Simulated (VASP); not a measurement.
# Atomic motion in the optical modes of InSe

InSe in the hexagonal space group P6₃/mmc. Drawn are two of the zone-centre modes. The arrows give direction and relative size of each atom's displacement. Modes computed with LDA in VASP (6 × 6 × 2 k-points), at the computed lattice constants.

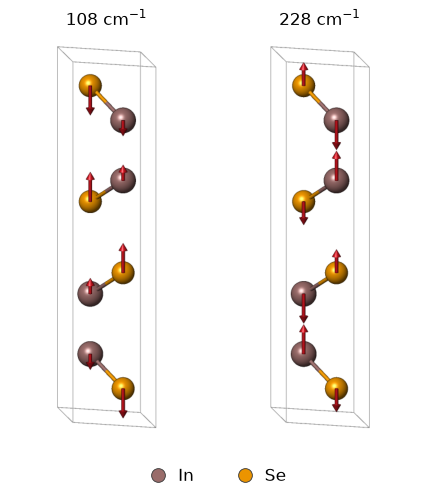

The mode at 108 cm⁻¹: Se has 70 % of the kinetic energy. The mode at 228 cm⁻¹: In has 70 % of the kinetic energy.

The run says nothing on whether this crystal structure is the stable one.

The run (VASP, finite displacements, LDA, InSe, 8 atoms, k-mesh 6×6×2, cutoff 450 eV) took 13 min on 8 MPI ranks of AMD EPYC 7571, shared host.
